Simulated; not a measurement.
**FeWClO4: field-gradient calculation (part 1 of 2)**

FeWClO4 (14 atoms in the cell), computed with DFT, LDA, plane waves, PAW, spin-polarised.

Figures and captions count atoms from 1; the log counts them from 0 in places.

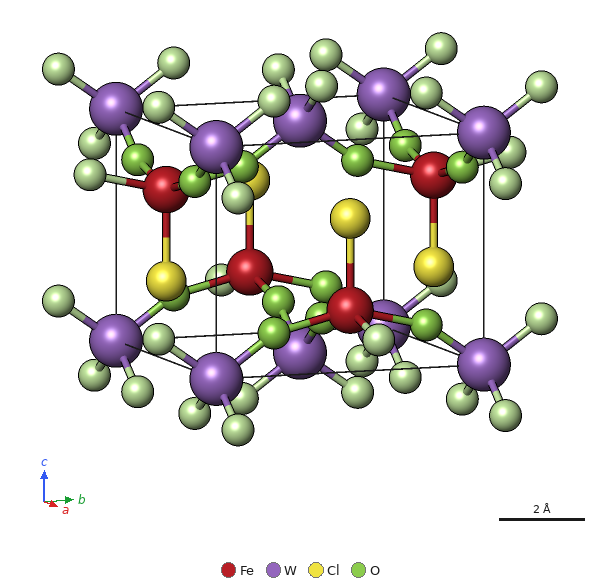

*The structure (ball-and-stick view of the cell of the calculation, seen at an oblique angle; neighbours outside the cell are drawn fainter).*

### The input
```yaml
crystal:
  lattice:
    - [6.799758, 0.0, 0.0]
    - [0.0, 6.799758, 0.0]
    - [0.0, 0.0, 5.576939]
  atoms:
    - { symbol: Fe, position: [0.0, 0.5, 0.2657262866], spin: 5.0 }
    - { symbol: Fe, position: [0.5, 0.0, 0.7342737134], spin: 5.0 }
    - { symbol: W, position: [0.0, 0.0, 0.0] }
    - { symbol: W, position: [0.5, 0.5, 0.0] }
    - { symbol: Cl, position: [0.0, 0.5, 0.6607383679] }
    - { symbol: Cl, position: [0.5, 0.0, 0.3392616321] }
    - { symbol: O, position: [0.215372153, 0.0, 0.815723916] }
    - { symbol: O, position: [0.5, 0.284627847, 0.815723916] }
    - { symbol: O, position: [0.0, 0.215372153, 0.184276084] }
    - { symbol: O, position: [0.0, 0.784627847, 0.184276084] }
    - { symbol: O, position: [0.284627847, 0.5, 0.184276084] }
    - { symbol: O, position: [0.5, 0.715372153, 0.815723916] }
    - { symbol: O, position: [0.784627847, 0.0, 0.815723916] }
    - { symbol: O, position: [0.715372153, 0.5, 0.184276084] }
magnetization:
  spin_polarized: true
kpoints:
  mp_grid: { grid: [3, 3, 4] }
scf:
  occupations: { method: fermi_dirac, width: 0.02 }
  convergence: { dr2_threshold: 1.0e-09 }
hamiltonian:
  xc: lda
  pseudopotentials: { kind: paw }
output:
  forces: true
  stress: true
  populations: true
  efg:
    quadrupole_moments_barn: { Fe: 0.16, Cl: -0.08112, O: -0.02558 }
    contact_densities: true
```

Command:
```bash
dft run input.yaml --threads 4 --pin off --max-ram 8192MiB --backend cpu --events-out ev --progress --plain --runs-dir out
```

### What the program printed
```
Warning: where an SCF of this run starts from atoms to list the orders of its open shells, Fe (sites 0, 1, from 0) starts with 4.00 μB on its 3d shell, in the place of the 5.00 μB that the deck gives it: its open shells can hold no more by Hund's first rule. To start from spheres of the given moment, type scf.initial_density.shell_occupations: []
W: output.efg is read without spin–orbit coupling, which moves field gradients at and beside such atoms by some per cent and up to a factor of two; PAW files take it under magnetization.noncollinear and magnetization.spin_orbit
Engine: dft, aarch64-unknown-linux-gnu
Pseudopotentials: kind: paw
Pseudopotential: Fe, paw, valence charge 16, recommended cutoff 420 eV (normal), Fe.paw
Pseudopotential: W, paw, valence charge 14, recommended cutoff 420 eV (normal), W.paw
Pseudopotential: Cl, paw, valence charge 7, recommended cutoff 420 eV (normal), Cl.paw
Pseudopotential: O, paw, valence charge 6, recommended cutoff 420 eV (normal), O.paw
Functional definition: SPW92
  exchange = slater_x
  correlation = pw_c
Crystal: 14 atoms, lattice volume = 257.859 Å³
Basis set: ecut = 420 eV, 5031 PW (Γ)
Bands: 80, of which v1, the nominal top of the filled ones, is band 61 counted from 1 (60 counted from 0)
Symmetry: 16 space group operations
Space group: P4/nmm (ITA 129), of the structure as read, at distance tolerance 6.4e-5 Å
Magnetic group: BNS 129.411 (UNI 1071), of the structure as read, at distance tolerance 6.4e-5 Å
k-points: 9 of 36
Non-local potential: Fe, projectors of the file, l = 0: 3, l = 1: 2, l = 2: 3, l = 3: 1
Non-local potential: W, projectors of the file, l = 0: 3, l = 1: 2, l = 2: 2, l = 3: 1
Non-local potential: Cl, projectors of the file, l = 0: 2, l = 1: 2, l = 2: 2
Non-local potential: O, projectors of the file, l = 0: 2, l = 1: 2, l = 2: 1
PAW form: soft (Blöchl's): semilocal exchange-correlation on the pseudo side does not see the compensation charge
PAW frozen core: Fe, regenerated for the run's functional, and the local potential with it (the file was generated under x = pbe(κ = 0.804, μ = 0.2195149727645171), c = pbe(β = 0.06672455060314922))
PAW frozen core: W, regenerated for the run's functional, and the local potential with it (the file was generated under x = pbe(κ = 0.804, μ = 0.2195149727645171), c = pbe(β = 0.06672455060314922))
PAW frozen core: Cl, regenerated for the run's functional, and the local potential with it (the file was generated under x = pbe(κ = 0.804, μ = 0.2195149727645171), c = pbe(β = 0.06672455060314922))
PAW frozen core: O, regenerated for the run's functional, and the local potential with it (the file was generated under x = pbe(κ = 0.804, μ = 0.2195149727645171), c = pbe(β = 0.06672455060314922))
PAW one-centre angular grid: Fe, 590 points (default); XC on 64 Gauss nodes
PAW one-centre angular grid: W, 590 points (default); XC on 64 Gauss nodes
PAW one-centre angular grid: Cl, 110 points (default); XC on 64 Gauss nodes
PAW one-centre angular grid: O, 110 points (default); XC on 64 Gauss nodes
Initial density: superposition of atomic densities (chi_scale 0.1, normalization cell, long waves kept (reshape's long-wave potential 0.05 eV rms))
Starting moments: Σ|m| = 10 μB on 2 of 14 sites
Initial wavefunctions: pseudopotential atomic-orbital guess
Functional: x = slater, c = lda
SCF iter   1: F=—  HF=-35635.934109 eV  |F-HF|=—  |Δ(HF+E_count)|=         —  Δρ=6.16e-2 (↑6.13e-2 ↓6.16e-2)  dr2=5.08e1  dr2_m=7.84e-1  M=9.769 μB ∫|m|=9.769 μB  β_m=0.30  ethr=3.10e-3  ⟨swp⟩=6.6  Hψ=5644  notcnv=0  defer=2
Mixer restart at iter 1: flushing history
preconditioner: auto → Kerker (q_TF=auto, 2.408 Å⁻¹)  [metal: Δε(μ)=0.069 eV  Ē_g=11.052 eV  σ=0.020 eV  W_gap=0.48  n_scr=64 (ndim 8)  ℏωp=21.9 eV  f_vac=0.134  D(μ)=4.39/eV (n_scr^D=26)]
spin=Collinear: Kerker preconditioning applied to the charge; magnetization (m = ρ↑ − ρ↓) channel mixes plain (no charge-response kernel on spin).
SCF iter   2: F=—  HF=-35632.539691 eV  |F-HF|=—  |Δ(HF+E_count)|=    3.39e0  Δρ=2.92e-2 (↑2.92e-2 ↓2.25e-2)  dr2=9.99e0  dr2_m=4.47e-1  M=9.983 μB ∫|m|=9.985 μB  β_m=0.36  ethr=3.10e-3  ⟨swp⟩=3.2  Hψ=3032  notcnv=0  defer=211
preconditioner: auto → Resta (q_TF=auto, 2.408 Å⁻¹)  ε∞=5.1  [insulator: Δε(μ)=0.082 eV  Ē_g=10.854 eV  σ=0.020 eV  W_gap=0.76  n_scr=64 (ndim 8)  ℏωp=21.9 eV  f_vac=0.134  D(μ)=0.79/eV (n_scr^D=0)  ε∞_Penn≈5.1]
spin=Collinear: Resta preconditioning applied to the charge; magnetization (m = ρ↑ − ρ↓) channel mixes plain (no charge-response kernel on spin).
SCF iter   3: F=—  HF=-35630.950907 eV  |F-HF|=—  |Δ(HF+E_count)|=    1.59e0  Δρ=1.60e-2 (↑1.34e-2 ↓1.60e-2)  dr2=1.85e0  dr2_m=1.67e-1  M=9.999 μB ∫|m|=10.007 μB  β_m=0.52  ethr=3.10e-3  ⟨swp⟩=2.7  Hψ=2280  notcnv=0  defer=215
SCF iter   4: F=—  HF=-35630.531675 eV  |F-HF|=—  |Δ(HF+E_count)|=   4.19e-1  Δρ=1.35e-2 (↑5.31e-3 ↓1.35e-2)  dr2=5.76e-1  dr2_m=8.44e-2  M=10.000 μB ∫|m|=10.018 μB  β_m=0.52  ethr=1.51e-3  ⟨swp⟩=2.5  Hψ=2236  notcnv=0  defer=211
SCF iter   5: F=—  HF=-35630.591557 eV  |F-HF|=—  |Δ(HF+E_count)|=   5.99e-2  Δρ=7.34e-3 (↑2.10e-3 ↓7.34e-3)  dr2=1.61e-1  dr2_m=3.51e-2  M=10.000 μB ∫|m|=10.020 μB  β_m=0.73  ethr=4.72e-4  ⟨swp⟩=2.6  Hψ=2388  notcnv=0  defer=207
SCF iter   6: F=—  HF=-35630.628534 eV  |F-HF|=—  |Δ(HF+E_count)|=         —  Δρ=2.75e-3 (↑8.00e-4 ↓2.75e-3)  dr2=3.52e-2  dr2_m=2.75e-3  M=10.000 μB ∫|m|=10.019 μB  β_m=0.73  ethr=1.32e-4  ⟨swp⟩=2.3  Hψ=2124  notcnv=0  defer=207
Mixer restart at iter 6: flushing history
SCF iter   7: F=—  HF=-35630.626818 eV  |F-HF|=—  |Δ(HF+E_count)|=   1.72e-3  Δρ=2.22e-3 (↑2.22e-3 ↓2.13e-3)  dr2=3.16e-2  dr2_m=3.89e-4  M=10.000 μB ∫|m|=10.018 μB  β_m=0.57  ethr=2.88e-5  ⟨swp⟩=2.7  Hψ=2851  notcnv=0  defer=207
SCF iter   8: F=—  HF=-35630.623937 eV  |F-HF|=—  |Δ(HF+E_count)|=   2.88e-3  Δρ=3.81e-4 (↑3.81e-4 ↓2.49e-4)  dr2=5.62e-4  dr2_m=6.34e-5  M=10.000 μB ∫|m|=10.019 μB  β_m=0.71  ethr=2.59e-5  ⟨swp⟩=2.2  Hψ=2628  notcnv=0  defer=207
SCF iter   9: F=—  HF=-35630.624815 eV  |F-HF|=—  |Δ(HF+E_count)|=   8.77e-4  Δρ=3.49e-4 (↑1.45e-4 ↓3.49e-4)  dr2=5.95e-4  dr2_m=4.04e-5  M=10.000 μB ∫|m|=10.019 μB  β_m=0.80  ethr=4.61e-7  ⟨swp⟩=2.0  Hψ=2640  notcnv=0  defer=207
SCF iter  10: F=—  HF=-35630.624915 eV  |F-HF|=—  |Δ(HF+E_count)|=   1.00e-4  Δρ=1.20e-4 (↑8.10e-5 ↓1.20e-4)  dr2=9.30e-5  dr2_m=4.00e-6  M=10.000 μB ∫|m|=10.019 μB  β_m=0.80  ethr=4.61e-7  ⟨swp⟩=2.1  Hψ=2009  notcnv=0  defer=207
SCF iter  11: F=—  HF=-35630.624928 eV  |F-HF|=—  |Δ(HF+E_count)|=   1.27e-5  Δρ=4.87e-5 (↑1.56e-5 ↓4.87e-5)  dr2=1.09e-5  dr2_m=1.16e-6  M=10.000 μB ∫|m|=10.019 μB  β_m=0.90  ethr=7.62e-8  ⟨swp⟩=2.1  Hψ=2112  notcnv=0  defer=207
SCF iter  12: F=—  HF=-35630.624932 eV  |F-HF|=—  |Δ(HF+E_count)|=   4.69e-6  Δρ=1.13e-5 (↑1.13e-5 ↓9.83e-6)  dr2=1.03e-6  dr2_m=4.56e-9  M=10.000 μB ∫|m|=10.019 μB  β_m=0.91  ethr=8.91e-9  ⟨swp⟩=2.1  Hψ=1899  notcnv=0  defer=207
SCF iter  13: F=—  HF=-35630.624933 eV  |F-HF|=—  |Δ(HF+E_count)|=   1.88e-7  Δρ=5.82e-6 (↑2.98e-6 ↓5.82e-6)  dr2=1.10e-7  dr2_m=3.62e-8  M=10.000 μB ∫|m|=10.019 μB  β_m=0.95  ethr=8.45e-10  ⟨swp⟩=2.4  Hψ=2195  notcnv=0  defer=207
SCF iter  14: F=—  HF=-35630.624933 eV  |F-HF|=—  |Δ(HF+E_count)|=   4.23e-8  Δρ=1.53e-6 (↑7.55e-7 ↓1.53e-6)  dr2=1.48e-8  dr2_m=5.95e-10  M=10.000 μB ∫|m|=10.019 μB  β_m=0.96  ethr=8.98e-11  ⟨swp⟩=2.2  Hψ=1912  notcnv=0  defer=207
SCF iter  15: F=—  HF=-35630.624933 eV  |F-HF|=—  |Δ(HF+E_count)|=  3.57e-10  Δρ=2.07e-7 (↑1.93e-7 ↓2.07e-7)  dr2=8.11e-10  dr2_m=5.91e-12  M=10.000 μB ∫|m|=10.019 μB  β_m=0.98  ethr=1.21e-11  ⟨swp⟩=2.3  Hψ=2239  notcnv=0  defer=207
SCF iter  16: F=—  HF=-35630.624933 eV  |F-HF|=—  |Δ(HF+E_count)|=  2.91e-10  Δρ=5.33e-7 (↑1.74e-7 ↓5.33e-7)  dr2=1.37e-9  dr2_m=8.49e-11  M=10.000 μB ∫|m|=10.019 μB  β_m=0.87  ethr=1.00e-12  ⟨swp⟩=2.7  Hψ=2289  notcnv=0  defer=207
SCF iter  17: F=-35630.624933 eV  HF=-35630.624933 eV  |F-HF|=5.09e-11  |Δ(HF+E_count)|=  1.75e-10  Δρ=1.28e-7 (↑3.87e-8 ↓1.28e-7)  dr2=6.76e-11  dr2_m=5.92e-12  M=10.000 μB ∫|m|=10.019 μB  ethr=1.00e-12  ⟨swp⟩=10.9  Hψ=6693  notcnv=0
SCF 1 converged in 17 iterations: F = -35630.624933 eV  dr2 = 6.76e-11
  greatest PAW one-centre occupation: 1.004 electrons in one spin orbital (limit 2), on the Fe atom at site 1 (counted from 0), in its partial waves of l = 1
```

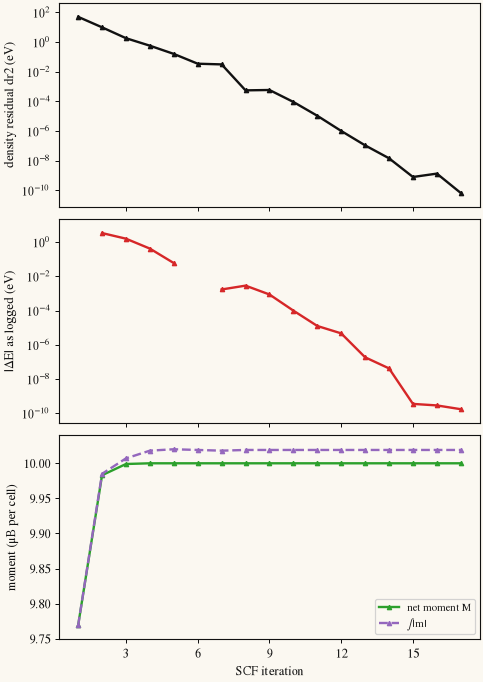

*Convergence of the self-consistent field: density residual dr2, size of the energy change and magnetic moment against the SCF iteration.*

The residual falls almost steadily, with no more than small rises. The net moment goes from 9.8 to 10.0 μB per cell.

```
WARN: an SCF from antiferromagnetic starting moments (-5.00, 5.00, 0.00, 0.00, 0.00, 0.00, 0.00, 0.00, 0.00, 0.00, 0.00, 0.00, 0.00, 0.00 Bohr magnetons, atom by atom) was not made, by what the run has read of turns of its moments that order reads lower: the deck asks for what bars it, or types moments that do (magnetization.spin_polarized, in the input reference, names some of the keys), or the run goes by scf.lower_state_search: light, the default, which as a rule tries one only behind a close that has lost an order of both signs, or on which an open d or half-filled 4f shell of a PAW file has lost a moment that was set nearer to Hund's than to what is left; or, under a Hubbard U, one that names an f shell that the input leaves bare beside given moments, or a larger moment for a shell of low spin that is given one. standard, with a start from the atoms, tries one behind each close (in a relaxation, ahead of its steps or at their end). To set out from that order, type those moments (crystal.atoms[].spin; where shells were raised to Hund's moment, beside crystal.symmetry.detect: false) under scf.lower_state_search: light. The bands of the close that named these starting moments, or of the one ahead of a search that led to it (under cold or Methfessel-Paxton smearing those of the Gaussian ahead of it) read a cost of -37.16 meV for the turn to them, carried on from a small turn (-37.16 by the pairs of d shells alone)
SCF converged after 17 iterations
Magnetization: 10.0000 μB (66.0000 up, 56.0000 down)
Absolute magnetization: 10.0187 μB (∫|ρ↑−ρ↓|, with the PAW one-centre terms)
Spin contamination: 0.0124 ħ² per cell (⟨S²⟩ above its minimum at these occupations)
Per-site moments (μB) at R_I (Å): [(3.6403249061882663, 0.8200466332227722), (3.6403249061882668, 0.8200466332227722), (0.04103203718114702, 0.7380012807566785), (0.041032037181146896, 0.7380012807566784), (0.22947394026045356, 0.9087202911901704), (0.22947394026045423, 0.9087202911901708), (0.1158676464828735, 0.7380012807566785), (0.11586764648287319, 0.7380012807566785), (0.11586764648287295, 0.7380012807566786), (0.11586764648287308, 0.7380012807566787), (0.11586764648287354, 0.7380012807566786), (0.115867646482873, 0.7380012807566784), (0.1158676464828733, 0.7380012807566786), (0.11586764648287293, 0.7380012807566785)]
Free energy (F): -35630.624933 eV
Harris-Foulkes:  -35630.624933 eV  (|F-HF|=5.09e-11)
Internal energy: -35630.624933 eV  (E = F + TS)
E sigma→0 (E₀):  -35630.624933 eV
Entropy (-TS):   -0.000000 eV (-0.000 meV/atom)
Fermi energy:    3.434982 eV
--- Per-component energies (eV) ---
  E_band       = -1901.671704
  E_kinetic    = 3259.787782
  E_local      = -15459.462802  (includes V_loc(G=0)·N_el)
  E_nonlocal   = 928.681639
  E_hartree    = 6123.491784
  E_xc         = -1530.670728
  E_vxc        = -1736.259984  (∫ρ·V_xc dr)
  E_paw        = -21655.752567  (= ΣΔE_a)
  E_vpaw       = -1141.422842  (= ΣTr[D̂ρ^β])
  E_aug_tail   = 0.021717  (compensation charges beyond the density's cutoff)
  E_ewald      = -7299.247490
  E_core_change = 2.525733  (= ΣΔE_core)
  E_smearing   = -0.000000  (= −TS)
  E_closure    = -0.000000  (closes the sum)
  Σ components = -35630.624933   (vs F -35630.624933, Δ=0.00e0)
--- Forces (eV/Å), atoms counted from 1 ---
  atom   1  Fe     0.00000000     0.00000000    -0.03340869
  atom   2  Fe     0.00000000     0.00000000     0.03340869
  atom   3  W      0.00000000     0.00000000     0.00000000
  atom   4  W     -0.00000000     0.00000000     0.00000000
  atom   5  Cl     0.00000000     0.00000000    -0.37018528
  atom   6  Cl     0.00000000     0.00000000     0.37018528
  atom   7  O     -0.07273336    -0.00000000     0.34507581
  atom   8  O      0.00000000     0.07273336     0.34507581
  atom   9  O      0.00000000    -0.07273336    -0.34507581
  atom  10  O      0.00000000     0.07273336    -0.34507581
  atom  11  O      0.07273336     0.00000000    -0.34507581
  atom  12  O     -0.00000000    -0.07273336     0.34507581
  atom  13  O      0.07273336    -0.00000000     0.34507581
  atom  14  O     -0.07273336     0.00000000    -0.34507581
  max |Σ_I F_I| component: 5.55e-17 eV/Å
--- Stress (GPa, compression-positive) ---
       -7.568660       0.000000       0.000000
        0.000000      -7.568660       0.000000
        0.000000       0.000000      -5.350274
  P = ⅓ Tr σ = -6.8292 GPa (-68.292 kbar)
```

Cost: the run behind this (14 atoms in its input) took 17 s of wall time on 4 threads of Arm Neoverse V1, with a peak memory of 1 GiB. The host was shared with other jobs. The program was a development build.
